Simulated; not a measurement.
# Single-point calculation of W2H2 (charge +1)

System: W2H2, charge +1, multiplicity 4.
Method: UKS wB97M-V/def2-TZVP.

The geometry comes from this level: PBE-D4/def2-TZVP.

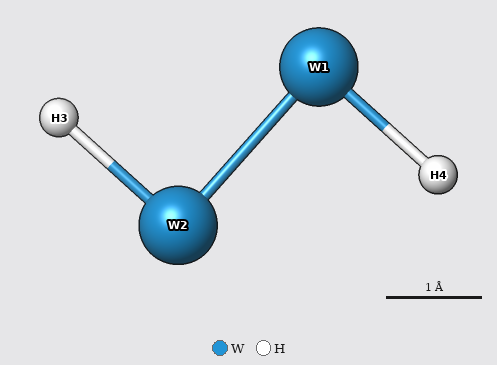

The structure (ball-and-stick view, seen on its broad side; atoms are numbered from 1 in the order of the input). Sticks mark near contacts. Bond lengths as drawn: H–W 1.70 Å and W–W 2.23 Å.

Results in brief

| quantity | value |
| --- | --- |
| outcome | converged |
| total energy | −3665.6887 eV |
| ⟨S²⟩ | 3.792 |
| SCF solution under orbital rotations | stable |
| HOMO (either spin) | −12.87 eV |
| LUMO (either spin) | −6.46 eV |
| hardware | 4 threads of Intel Xeon, 31 GiB of memory available, shared host |
| wall time | 48 s (CPU time 3.1 min) |
| peak memory | 0.51 GiB |

Input
```yaml
crystal:
  periodic: [false, false, false]
  atoms:
    - {symbol: W, position_ang: [1.065549, -0.327948, 0.020488]}
    - {symbol: W, position_ang: [-1.065416, 0.328006, -0.020564]}
    - {symbol: H, position_ang: [-0.777835, 1.299694, 1.341830]}
    - {symbol: H, position_ang: [0.777692, -1.299751, -1.341765]}
basis:
  gaussian: {orbitals: def2-TZVP, initial_orbitals: start.molden}
total_charge: 1
magnetization: {spin_polarized: true, initial_magnetization: 3}
hamiltonian: {xc: {name: wB97M-V}}
scf: {omitted_lower_state_checks: [starts]}
output: {orbitals: {seedname: orbitals}}
```

Launched with:
```bash
dft run in.yaml --threads 4 --pin off --events-out ev --progress --plain --max-ram 3916MiB
```

Output
```
Functional definition: wB97M-V
  name "wB97M-V"
  cite "Mardirossian & Head-Gordon, J. Chem. Phys. 144, 214110 (2016) doi:10.1063/1.4952647"
  cite "Becke, J. Chem. Phys. 107, 8554 (1997) doi:10.1063/1.475007"
  cite "Vydrov & Van Voorhis, J. Chem. Phys. 133, 244103 (2010) doi:10.1063/1.3521275"
  # Of w^i u^j: cxij and so on, Table III.
  parameter omega = 0.3/bohr
  parameter cx = 0.15
  parameter cx01 = 1.007
  parameter cx10 = 0.259
  parameter css00 = 0.443
  parameter css04 = -1.437
  parameter css10 = -4.535
  parameter css20 = -3.390
  parameter css43 = 4.278
  parameter cos00 = 1.000
  parameter cos10 = 1.358
  parameter cos20 = 2.924
  parameter cos21 = -8.812
  parameter cos60 = -1.390
  parameter cos61 = 9.142
  parameter b = 6.0
  parameter c = 0.01
  gx(w, u) = 1 - cx + cx01*u + cx10*w
  gss(w, u) = css00 + css04*u^4 + css10*w + css20*w^2 + css43*w^4*u^3
  gos(w, u) = cos00 + cos10*w + (cos20 + cos21*u)*w^2 + (cos60 + cos61*u)*w^6
  exchange = spin_sum(e_x_unif_sr(omega)*gx(b97_w, b97_u_x)) + cx*exact_x_sr(omega) + exact_x_lr(omega)
  correlation = spin_sum(e_c_pw_mod_same_spin*gss(b97_w, b97_u_same))
      + integral(e_c_pw_mod_opposite_spin*gos(b97_w_opposite, b97_u_opposite)) + vv10(b, c)
these checks for a lower state are left out or cut short: starts
824 factors; their error is unknown
193 factors; integrals over basis functions are off by at most 9.5e-6 eV
mean field evaluation 1: about -3665.5362 eV, gradient 3.4e0 eV
mean field evaluation 2: about -3665.6195 eV, gradient 1.5e-1 eV
mean field evaluation 4: about -3665.6248 eV, gradient 1.9e-2 eV
mean field evaluation 8: about -3665.6879 eV, gradient 8.7e-2 eV
mean field evaluation 16: about -3665.6887 eV, gradient 1.2e-3 eV
mean field evaluation 32: about -3665.6887 eV, gradient 1.2e-3 eV
mean field -3665.68866527 eV, -134.7115737556 hartree, gradient 1.8e-6 eV, S^2 3.792058; 0 other end points of the search recorded, 0 dependent functions left out
reference -3665.68871570 eV, -134.7115756089 hartree; 16, 13 occupied and 76, 79 virtual orbitals, 824 factors
Total energy: -3665.68871570 eV, -134.7115756089 hartree
Checks for a lower state left out: starts
```

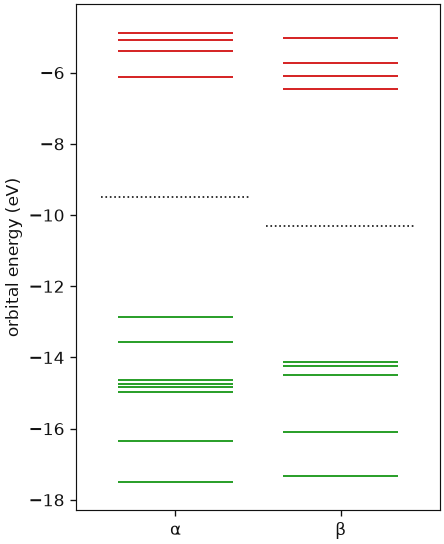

Orbital energies near the frontier for α and β spins; the dotted line parts filled from empty levels, and levels within 0.02 eV of each other stand side by side. α: highest filled −12.87 eV, lowest empty −6.12 eV, 6.75 eV apart; β: highest filled −14.12 eV, lowest empty −6.46 eV, 7.66 eV apart.
